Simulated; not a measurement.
# A T-NbTe2 monolayer in a cell of 3 units: does it distort?, part 2 of 3

Does a charge-density wave form in a T-NbTe2 monolayer in a cell of 3 units, and how would photoemission show it? Spin–orbit coupling is left out of the bands unless a step names it.

DFT, LDA, plane-wave PAW, default files, scalar-relativistic.

So far, work function, upper face (eV): step 2 (the plain sheet) 4.89.

## (3) Relaxing the atoms

System of this step: NbTe2. The cell holds 9 atoms: 6 Te and 3 Nb. Its edges and angles: a = 6.444 Å, b = 6.444 Å, c = 18.637 Å, α = 90.0°, β = 90.0°, γ = 120.0°. It derives from NbTe2. How the cell was made: rattled sheet; phase: T; cells: 3; start displacement (Å): 0.12. Regions: L1, 3 atoms (3 Te); L2, 3 atoms (3 Nb); L3, 3 atoms (3 Te). Vacuum lies along c.

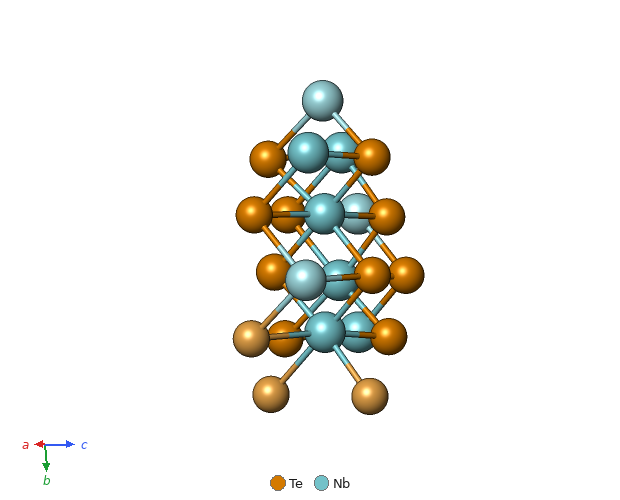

The cell of this step (tellurium orange, niobium teal). Some periodic images of atoms are drawn too.

Random displacements break the small cell's symmetry, so a distortion can grow if it lowers the energy.

The input, input.yaml:

```yaml
crystal:
  lattice:
    - [5.580696118, 3.222016407, 0.0]
    - [-5.580696119, 3.222016407, 0.0]
    - [0.0, 0.0, 18.6365772019]
  atoms:
    - { symbol: Te, position: [0.00542566, 0.66669265, 0.59608438] }
    - { symbol: Te, position: [0.68320257, 0.00830622, 0.59586556] }
    - { symbol: Te, position: [0.33093627, 0.34100644, 0.59134426] }
    - { symbol: Nb, position: [-0.02748781, -0.01667046, 0.50529763] }
    - { symbol: Nb, position: [0.66126728, 0.32444968, 0.50523019] }
    - { symbol: Nb, position: [0.36043405, 0.69436484, 0.50310332] }
    - { symbol: Te, position: [0.65129249, 0.64896003, 0.41123572] }
    - { symbol: Te, position: [-0.00477309, 0.32973963, 0.40548] }
    - { symbol: Te, position: [0.34721207, 1.02022924, 0.40093815] }
kpoints:
  mp_grid: { grid: [6, 6, 1] }
scf:
  occupations: { method: fermi_dirac, width: 0.02 }
  n_extra_bands: 9
hamiltonian:
  xc: lda
  pseudopotentials: { kind: paw }
output:
  forces: true
  write_potential: true
  volumetric_format: []
relax:
  f_tol: 0.015
  max_steps: 90
```

Started as:

```bash
$ dft run input.yaml --threads 4 --pin off --max-ram 12288MiB --backend cpu --events-out ev --progress --plain --runs-dir out
```

Numbers of over 12 decimals in the logs are rounded to 6 here.

Log:

```text
[...]
Crystal: 9 atoms, lattice volume = 670.212 Å³
Basis set: ecut = 420 eV, 13119 PW (Γ)
Bands: 77, of which v1, the nominal top of the filled ones, is band 68 counted from 1 (67 counted from 0)
Symmetry: 1 space group operations
[...]
k-points: 20 of 36 (time reversal used)
[...]
SCF iter   1: F=—  HF=-54293.480601 eV  |F-HF|=—  |Δ(HF+E_count)|=         —  Δρ=3.32e-3  dr2=3.63e-2  ethr=1.77e-3  ⟨swp⟩=8.0  Hψ=6259  notcnv=0  defer=1
[...]
SCF iter   7: F=-54293.472081 eV  HF=-54293.472082 eV  |F-HF|=6.58e-7  |Δ(HF+E_count)|=   3.22e-7  Δρ=6.76e-6  dr2=1.01e-6  ethr=4.17e-9  ⟨swp⟩=11.9  Hψ=13254  notcnv=0
SCF 1 converged in 7 iterations: F = -54293.472081 eV  dr2 = 1.01e-6
  Residual-converged pass: ⟨swp⟩=1.0  Hψ=1620  notcnv=0  max |occ|·‖R‖ = 6.9e-9 eV (tolerance 1.0e-8 eV)  dr2=1.01e-6  dr2_onsite=1.35e-8  max |Δocc| = 5.7e-10
[...]
relax step   1: F+E_penalty+E_count = -54293.47208091 eV  Δ(F+E_penalty+E_count) = +0.000e0 eV  max|allowed force component| = 1.807e0 eV/Å  Δτ_max = 0.0000 Å  (7 SCF iters, dr2 threshold 5.63e-6 eV, accepted)
[...]
iter 1 solved again at ethr=2.48e-4 eV; its pass at ethr=3.10e-3 eV (dr2=3.34e-1 eV) is discarded
[...]
SCF iter   7: F=-54293.845513 eV  HF=-54293.845521 eV  |F-HF|=7.37e-6  |Δ(HF+E_count)|=   4.25e-7  Δρ=2.12e-5  dr2=1.11e-5  ethr=6.28e-8  ⟨swp⟩=12.7  Hψ=14598  notcnv=0
SCF 2 converged in 7 iterations: F = -54293.845513 eV  dr2 = 1.11e-5
[...]
relax step   2: F+E_penalty+E_count = -54293.84551322 eV  Δ(F+E_penalty+E_count) = -3.734e-1 eV  max|allowed force component| = 1.180e0 eV/Å  Δτ_max = 0.1949 Å  (7 SCF iters, dr2 threshold 1.00e-4 eV, accepted)
SCF iter   1: F=—  HF=-54294.028934 eV  |F-HF|=—  |Δ(HF+E_count)|=         —  Δρ=3.85e-3  dr2=8.27e-2  ethr=7.75e-4  ⟨swp⟩=5.2  Hψ=3332  notcnv=0  defer=37
[...]
SCF iter   6: F=-54294.007961 eV  HF=-54294.008025 eV  |F-HF|=6.40e-5  |Δ(HF+E_count)|=   4.88e-5  Δρ=6.32e-5  dr2=7.93e-5  ethr=6.45e-8  ⟨swp⟩=11.6  Hψ=13830  notcnv=0
SCF 3 converged in 6 iterations: F = -54294.007961 eV  dr2 = 7.93e-5
relax step   3: F+E_penalty+E_count = -54294.00796078 eV  Δ(F+E_penalty+E_count) = -1.624e-1 eV  max|allowed force component| = 4.419e-2 eV/Å  Δτ_max = 0.1329 Å  (6 SCF iters, dr2 threshold 8.71e-5 eV, accepted)
[...]
relax step   4: F+E_penalty+E_count = -54294.00802491 eV  Δ(F+E_penalty+E_count) = -6.414e-5 eV  max|allowed force component| = 4.430e-2 eV/Å  Δτ_max = 0.0000 Å  (6 SCF iters, accepted)
SCF iter   1: F=—  HF=-54294.009455 eV  |F-HF|=—  |Δ(HF+E_count)|=         —  Δρ=5.09e-4  dr2=1.08e-3  ethr=7.91e-6  ⟨swp⟩=3.3  Hψ=3044  notcnv=0  defer=37
[...]
SCF iter   8: F=-54294.008834 eV  HF=-54294.008834 eV  |F-HF|=1.56e-8  |Δ(HF+E_count)|=   2.06e-9  Δρ=1.19e-6  dr2=2.36e-8  ethr=7.41e-11  ⟨swp⟩=9.6  Hψ=9903  notcnv=0
SCF 5 converged in 8 iterations: F = -54294.008834 eV  dr2 = 2.36e-8
relax step   5: F+E_penalty+E_count = -54294.00883390 eV  Δ(F+E_penalty+E_count) = -8.090e-4 eV  max|allowed force component| = 1.816e-3 eV/Å  Δτ_max = 0.0140 Å  (8 SCF iters, accepted)
NSCF: frozen V_eff on 20 k-points
the band table was solved once a step of the walk had ended and its energy, with any forces and stress, was formed, with the checks that follow a solve (7377 applications of the Hamiltonian). They found nothing against the state; the energy, forces and stress were not computed again (output.eigenvalues in the input reference)
[...]
SCF converged after 8 iterations
Free energy (F): -54294.008834 eV
[...]
Internal energy: -54293.987102 eV  (E = F + TS)
E sigma→0 (E₀):  -54293.997968 eV
Entropy (-TS):   -0.021732 eV (-2.415 meV/atom)
Fermi energy:    0.953868 eV
[...]
--- Forces (eV/Å), atoms counted from 1 ---
  atom   1  Te     0.00005246    -0.00019411    -0.00027317
  atom   2  Te    -0.00028408    -0.00105713    -0.00043426
  atom   3  Te     0.00023880     0.00051628     0.00080747
  atom   4  Nb    -0.00017720     0.00044259     0.00019546
  atom   5  Nb    -0.00102548     0.00013208    -0.00022365
  atom   6  Nb     0.00106502    -0.00054670     0.00006231
  atom   7  Te    -0.00062158    -0.00021800    -0.00005375
  atom   8  Te    -0.00048648    -0.00001981    -0.00212240
  atom   9  Te     0.00127056     0.00093046    -0.00071555
  max |Σ_I F_I| component: 2.76e-3 eV/Å
--- Band table (eV; the first three rows and the last of 20) ---
  k-point 0: bands = [... 64 lower, 0.9492, 0.9493, 0.9717, 1.8681, 1.8681, 1.9763, 1.9763, 2.0846, ... 5 higher]
  k-point 1: bands = [... 64 lower, 0.3488, 0.5472, 0.9588, 1.4608, 1.7588, 1.8961, 1.9345, 2.1217, ... 5 higher]
  k-point 2: bands = [... 64 lower, -0.5136, 0.1178, 0.8971, 0.9561, 1.4527, 1.8182, 2.1106, 2.1870, ... 5 higher]
  k-point 19: bands = [... 64 lower, -0.1808, 0.1178, 0.2259, 1.0880, 1.0884, 1.8490, 1.8498, 2.2807, ... 5 higher]
--- Relaxed structure (5 steps of the walk, 5 accepted, 0 SCFs on fresh bases) ---
  F+E_penalty+E_count = -54294.00883390 eV   max|allowed force component| = 1.816e-3 eV/Å
  atoms:
    - { symbol: Te, position: [0.000834258, 0.668550, 0.596834] }
    - { symbol: Te, position: [0.667546, 0.00192804, 0.596845] }
    - { symbol: Te, position: [0.334146, 0.335237, 0.596807] }
    - { symbol: Nb, position: [0.000772912, 0.00181732, 0.501620] }
    - { symbol: Nb, position: [0.667510, 0.335184, 0.501621] }
    - { symbol: Nb, position: [0.334222, 0.668690, 0.501618] }
    - { symbol: Te, position: [0.667487, 0.668522, 0.406405] }
    - { symbol: Te, position: [0.000871734, 0.335235, 0.406428] }
    - { symbol: Te, position: [0.334119, 1.001916, 0.406402] }
```

Elapsed: 2.1 min, on 4 threads of Arm Neoverse V1, shared host; peak memory 1.7 GiB.

Step by step:

```
step  energy less that of the first step (eV)  largest force component (eV/Å)
   1                                   0.0000                          1.8073
   2                                  -0.3734                          1.1803
   3                                  -0.5359                          0.0442
   4                                  -0.5359                          0.0443
   5                                  -0.5368                          0.0018
```

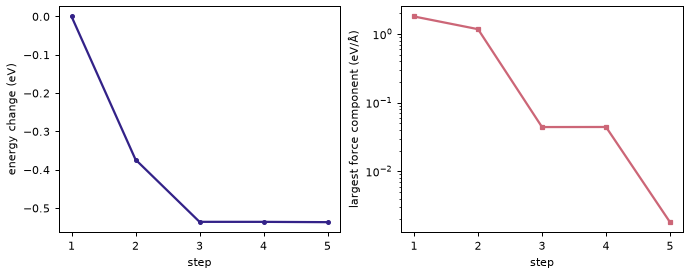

Energy and largest force along the relaxation.

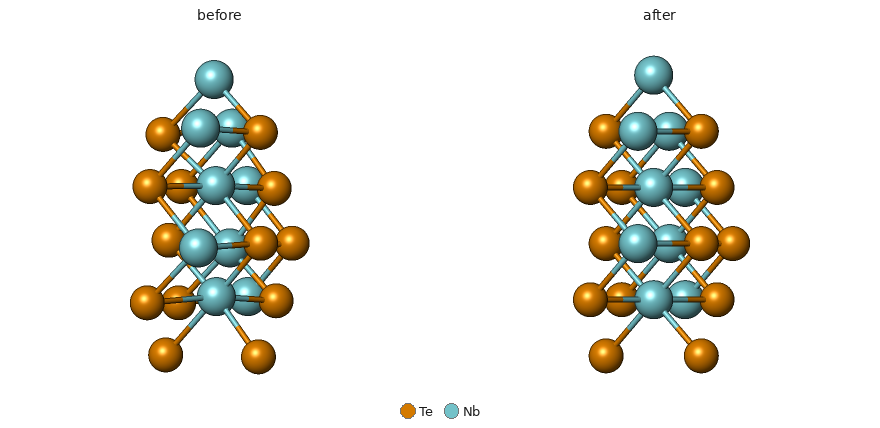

The structure before and after the relaxation, drawn at the same scale.

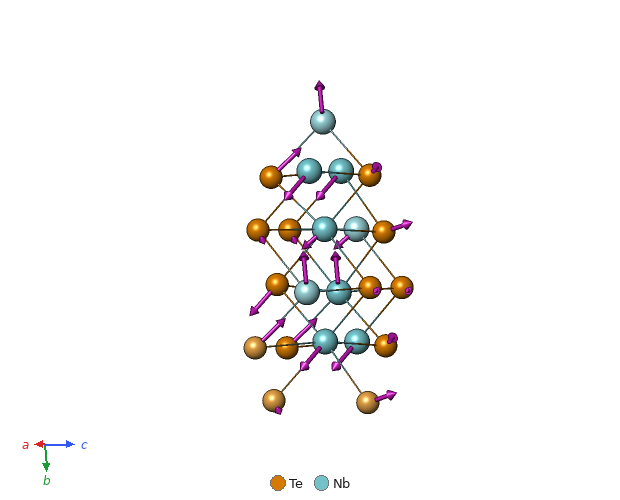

Displacements in the relaxation, exaggerated; the longest in the cell stands for 0.17 Å. Some periodic images of atoms are drawn too.

The atoms that moved most (Å):

```
atom      dx      dy      dz  length
 Nb4   0.055   0.151  -0.069   0.174
 Nb6  -0.003  -0.167  -0.028   0.169
 Te7  -0.019   0.115  -0.090   0.147
 Te9   0.029  -0.101   0.102   0.146
 Te3   0.050  -0.008   0.102   0.114
 Nb5  -0.025   0.055  -0.067   0.090
 Te2  -0.052  -0.071   0.018   0.090
 Te8   0.001   0.036   0.018   0.040
```

This step gave:

- free energy: -54294.0088 eV
- energy at zero smearing: -54293.9980 eV
- smearing term TS: 0.02173 eV
- Fermi energy: 0.9539 eV
- symmetry operations: 1
- work function, upper face: 4.878 eV
- work function, lower face: 4.878 eV

The relaxation ends 60 meV an atom lower, with a largest force component of 0.0018 eV/Å.

## (4) Unfolding onto the small cell

The supercell folds the bands of 3 small cells together. Projecting each state on the small cell's wave vectors undoes that and gives the initial-state part of what angle-resolved photoemission maps, without matrix elements.

The input, input.yaml:

```yaml
crystal:
  lattice:
    - [5.580696118, 3.222016407, 0.0]
    - [-5.580696119, 3.222016407, 0.0]
    - [0.0, 0.0, 18.6365772019]
  atoms:
    - { symbol: Te, position: [0.0008342584, 0.6685502863, 0.5968339291] }
    - { symbol: Te, position: [0.6675464895, 0.0019280408, 0.5968450317] }
    - { symbol: Te, position: [0.3341464205, 0.3352365251, 0.5968071211] }
    - { symbol: Nb, position: [0.0007729116, 0.0018173154, 0.5016198673] }
    - { symbol: Nb, position: [0.6675095449, 0.3351839422, 0.5016205396] }
    - { symbol: Nb, position: [0.3342217961, 0.6686899526, 0.5016182207] }
    - { symbol: Te, position: [0.6674871082, 0.6685215606, 0.4064047875] }
    - { symbol: Te, position: [0.0008717344, 0.3352349404, 0.4064277716] }
    - { symbol: Te, position: [0.3341192266, 1.0019157066, 0.4064019413] }
kpoints:
  mp_grid: { grid: [12, 12, 1] }
scf:
  occupations: { method: fermi_dirac, width: 0.02 }
  n_extra_bands: 15
hamiltonian:
  xc: lda
  pseudopotentials: { kind: paw }
output:
  forces: true
  write_potential: true
  volumetric_format: []
  efg: { contact_densities: true }
  dos:
    projected: true
    de: 0.05
    e_range: [-30, 12]
    method: { smearing: { sigma: 0.15, scheme: gaussian } }
  eigenstates:
    kpoints:
      - [0.0, 0.0, 0.0]
      - [-0.05, 0.0, 0.0]
      - [-0.1, 0.0, 0.0]
      - [-0.15, 0.0, 0.0]
      - [-0.2, 0.0, 0.0]
      - [-0.25, 0.0, 0.0]
      # [... 39 more points ...]
      - [0.0, -0.1, 0.0]
      - [0.0, -0.05, 0.0]
    e_range: [-4.0, 2.5]
    unfold: { supercell_matrix: [[2, 1, 0], [-1, 1, 0], [0, 0, 1]] }
```

Log:

```text
[...]
Nb, Te: output.efg is read without spin–orbit coupling, which moves field gradients at and beside such atoms by some per cent and up to a factor of two; PAW files take it under magnetization.noncollinear and magnetization.spin_orbit
[...]
Crystal: 9 atoms, lattice volume = 670.212 Å³
Basis set: ecut = 420 eV, 13119 PW (Γ)
Bands: 83, of which v1, the nominal top of the filled ones, is band 68 counted from 1 (67 counted from 0)
Symmetry: 1 space group operations
[...]
k-points: 74 of 144 (time reversal used)
[...]
SCF iter   1: F=—  HF=-54294.019898 eV  |F-HF|=—  |Δ(HF+E_count)|=         —  Δρ=3.34e-3  dr2=3.44e-2  ethr=1.77e-3  ⟨swp⟩=8.0  Hψ=25342  notcnv=0  defer=41
[...]
SCF iter   8: F=-54294.010467 eV  HF=-54294.010467 eV  |F-HF|=2.79e-9  |Δ(HF+E_count)|=   3.90e-8  Δρ=1.07e-6  dr2=1.41e-8  ethr=7.41e-11  ⟨swp⟩=20.6  Hψ=46377  notcnv=0
SCF 1 converged in 8 iterations: F = -54294.010467 eV  dr2 = 1.41e-8
[...]
SCF converged after 8 iterations
Free energy (F): -54294.010467 eV
[...]
Internal energy: -54293.993541 eV  (E = F + TS)
E sigma→0 (E₀):  -54294.002004 eV
Entropy (-TS):   -0.016926 eV (-1.881 meV/atom)
Fermi energy:    0.948703 eV
[...]
--- Forces (eV/Å), atoms counted from 1 ---
  atom   1  Te     0.00007154    -0.00020278    -0.00780505
  atom   2  Te    -0.00032730    -0.00113158    -0.00798632
  atom   3  Te     0.00025145     0.00054108    -0.00667778
  atom   4  Nb    -0.00019765     0.00057147     0.00019474
  atom   5  Nb    -0.00110961     0.00017042    -0.00022209
  atom   6  Nb     0.00117707    -0.00071614     0.00006457
  atom   7  Te    -0.00064995    -0.00019206     0.00748572
  atom   8  Te    -0.00054044    -0.00000865     0.00536786
  atom   9  Te     0.00135707     0.00095397     0.00682339
  max |Σ_I F_I| component: 2.75e-3 eV/Å
--- PAW observables at the nuclei: V_zz in 10²¹ V/m², potentials from the cell's mean, atoms counted from 1 ---
  atom   1  Te V_zz =   -17.092353   η = 0.0003   by run symmetry: allowed
            electrostatic potential = -8638.904110 V   contact ρ = 1462961.340028 e/Å³
  atom   2  Te V_zz =   -17.088691   η = 0.0003   by run symmetry: allowed
            electrostatic potential = -8638.903992 V   contact ρ = 1462961.341825 e/Å³
  atom   3  Te V_zz =   -17.096246   η = 0.0002   by run symmetry: allowed
            electrostatic potential = -8638.904353 V   contact ρ = 1462961.333739 e/Å³
  atom   4  Nb V_zz =    -9.294778   η = 0.0016   by run symmetry: allowed
            electrostatic potential = -6126.013199 V   contact ρ = 538564.384358 e/Å³
  atom   5  Nb V_zz =    -9.292581   η = 0.0016   by run symmetry: allowed
            electrostatic potential = -6126.012970 V   contact ρ = 538564.382061 e/Å³
  atom   6  Nb V_zz =    -9.292106   η = 0.0005   by run symmetry: allowed
            electrostatic potential = -6126.012912 V   contact ρ = 538564.381558 e/Å³
  atom   7  Te V_zz =   -17.090827   η = 0.0003   by run symmetry: allowed
            electrostatic potential = -8638.904144 V   contact ρ = 1462961.340582 e/Å³
  atom   8  Te V_zz =   -17.095412   η = 0.0005   by run symmetry: allowed
            electrostatic potential = -8638.904267 V   contact ρ = 1462961.332504 e/Å³
  atom   9  Te V_zz =   -17.090414   η = 0.0006   by run symmetry: allowed
            electrostatic potential = -8638.904061 V   contact ρ = 1462961.339377 e/Å³
--- Band table (eV; the first three rows and the last of 74) ---
  k-point 0: bands = [... 64 lower, 0.9553, 0.9554, 0.9763, 1.8671, 1.8671, 1.9821, 1.9822, 2.0889, ... 11 higher]
  k-point 1: bands = [... 64 lower, 0.7935, 0.8279, 0.9689, 1.7517, 1.8728, 1.8807, 1.9590, 1.9786, ... 11 higher]
  k-point 2: bands = [... 64 lower, 0.3516, 0.5512, 0.9639, 1.4646, 1.7636, 1.8997, 1.9364, 2.1224, ... 11 higher]
  k-point 73: bands = [... 64 lower, -0.1812, 0.1219, 0.2253, 1.0930, 1.0935, 1.8514, 1.8523, 2.2874, ... 11 higher]
```

The job ended after 4.2 min (4 threads; peak memory 3.7 GiB).

This step gave:

| Quantity | Value |
| --- | --- |
| free energy | -54294.0105 eV |
| energy at zero smearing | -54294.0020 eV |
| smearing term TS | 0.01693 eV |
| Fermi energy | 0.9487 eV |
| DOS at the Fermi level | 7.823 states/eV/cell |
| work function, upper face | 4.884 eV |
| work function, lower face | 4.884 eV |

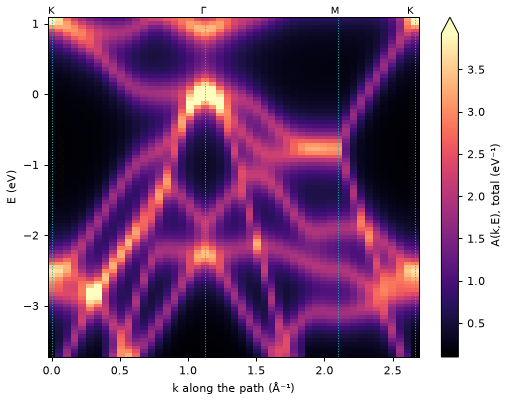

A(k,E), total over k along the path and E. Zero: Fermi level.

Peaks of A(k,E) at the labelled points: for each region the eleven nearest the zero at most, each over 6 % of that point's highest, and the highest may be left out; weight and spread sum the levels within three half widths or 0.3 eV, so near peaks share levels. Peaks of the spectral function:

```
point  weight on  E (eV)  A (1/eV)  weight near the peak  rms spread of levels (eV)
    K      total   -2.52     3.722                     3                      0.138
    Γ      total   -2.26     3.475                     3                      0.222
    Γ      total   -1.82     2.171                     3                      0.222
    Γ      total    0.02     4.952                     3                       0.01
    Γ      total    0.92     3.426                     2                      0.001
    M      total    -3.1     1.814                     1                      0.001
    M      total    -2.5     1.955                     2                      0.295
    M      total    -1.9     1.903                     2                      0.295
    M      total   -0.78     3.087                     2                      0.052
```

The DOS has structure finer than the step of the table below, so its rows give means over 1 eV, whole bins alone (the curve runs from -14.3 to 4.12 eV). Peaks (eV: height): total -10.9: 13.0, -4.1: 15.6, 1.3: 14.4, 3.6: 12.8; Te 5p -4.1: 11.6, -1.9: 7.93, 1.1: 4.98, 3.6: 5.26; Nb 4d -2.3: 4.95, -0.1: 5.65, 1.3: 10.1, 3.6: 4.94; Te 5s -10.8: 10.8; Nb 5s -12.2: 0.651, -4.6: 0.548, 1.6: 0.443, 3.6: 0.847.

* holds the states left over by the projection beside any projected weight of its own. Table of DOS by E, zero at the Fermi level; means over each step; values in states/eV/cell:

```
E (eV)    total    Te 5p    Nb 4d   Te 5s    Nb 5s   Nb 5p*    Te 4d
   -13   0.0337   3.3e-4   3.9e-5  0.0203   0.0129   1.9e-5   4.4e-7
   -12     2.11   0.0597   0.0206    1.47    0.552   0.0104   1.1e-4
   -11     9.52    0.202    0.897    8.02    0.343   0.0629   5.6e-4
   -10    0.332  0.00406   0.0220   0.302  0.00179  0.00290   1.6e-5
    -9        0        0        0       0        0        0        0
    -8        0        0        0       0        0        0        0
    -7        0        0        0       0        0        0        0
    -6  0.00743  0.00462  0.00171  4.5e-5   1.0e-3   5.5e-5   2.9e-6
    -5     2.86     1.78    0.653  0.0849    0.319   0.0269  0.00123
    -4     8.37     5.83     1.81   0.247    0.343    0.137  0.00285
    -3     9.55     5.85     3.15   0.282    0.123    0.137  0.00427
    -2     9.81     6.33     2.99   0.247   0.0699    0.168  0.00444
    -1     5.43     3.54     1.67  0.0838   0.0257    0.110  0.00196
     0     5.11     1.49     3.45  0.0348   0.0227    0.107  0.00297
     1     8.81     2.96     5.57  0.0414   0.0847    0.154  0.00200
     2     5.28     1.10     3.81  0.0459    0.159    0.165  0.00143
     3     6.40     2.59     2.88   0.248   0.0853    0.592  0.00409
```

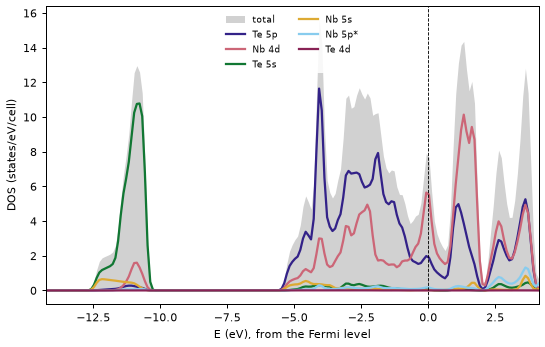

DOS against E.

Sums over each group's atoms; a table of it gives point samples, which can step over narrow peaks. Table of DOS of the group by E, zero at the Fermi level; 7 of 8 lines; values in states/eV:

```
E (eV)  layer 2: Nb 4d  layer 1: Te 5p  layer 3: Te 5p  layer 1: Te 5s  layer 3: Te 5s  layer 2: Nb 5s  layer 3: Te 4d
   -14               0               0               0               0               0               0               0
   -12         0.00824          0.0284          0.0284           0.655           0.655           0.627          4.8e-5
   -10               0               0               0          6.9e-6          6.9e-6               0               0
    -8               0               0               0               0               0               0               0
    -6               0               0               0               0               0               0               0
    -4            2.84            5.15            5.15           0.149           0.149           0.350         0.00206
    -2            2.52            3.52            3.52           0.119           0.119          0.0742         0.00189
     0            5.31           0.935           0.935          0.0272          0.0272          0.0264         0.00229
     2           0.977           0.101           0.101         0.00289         0.00290          0.0454          1.0e-4
```

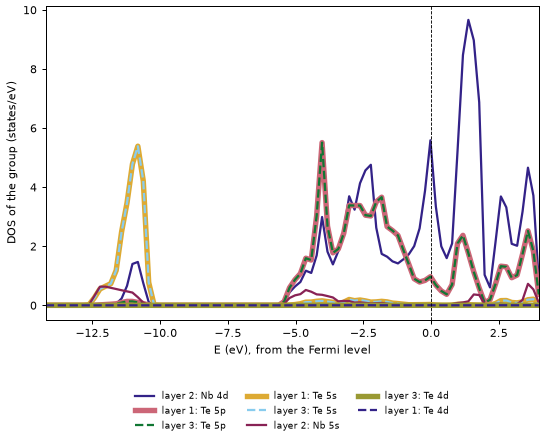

DOS of the group, plotted against E.

This run's widths, added to any smearing of the DOS itself: Gaussian 0.45 eV, Lorentzian 0.1 eV plus 0.05 an eV of depth. The intensity by binding energy, zero at the Fermi level; values in % of the maximum within 13 eV:

```
binding energy (eV)  21.2 eV  100 eV  1486.7 eV  5950 eV
                  0     37.9    5.59       30.1     10.7
                  2     87.7    25.0       92.5     54.7
                  4     72.6    24.4       82.0     52.1
                  6     2.89    1.69       3.81     2.69
                  8    0.761    2.25       2.50     2.45
                 10     2.17    22.6       20.5     22.6
                 12        -    33.9       29.9     33.7
                 14        -    2.53       2.33     2.55
```

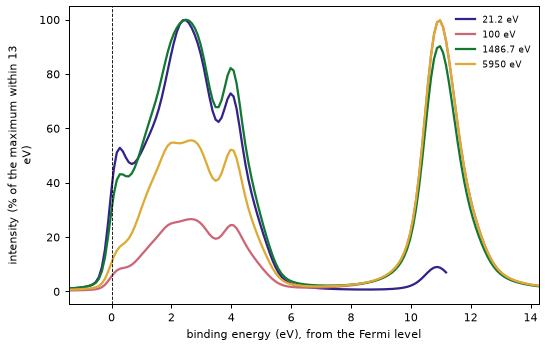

Intensity against binding energy.

(Continued in part 3 of 3.)

[Logs are printed without paths, hosts, clocks, repeated set-up lines and the standing remarks that a program may print on its own settings, such as how far it seeks lower states.]

[Hosts, paths, dates, database ids (printed as entryN), source tags and the programs' standing remarks are cut or masked in the printed files.]

[Maps of the electrostatic potential energy from the program leave out the sawtooth potential of an applied field or a dipole correction, so their vacuum need not be flat; work functions include it.]
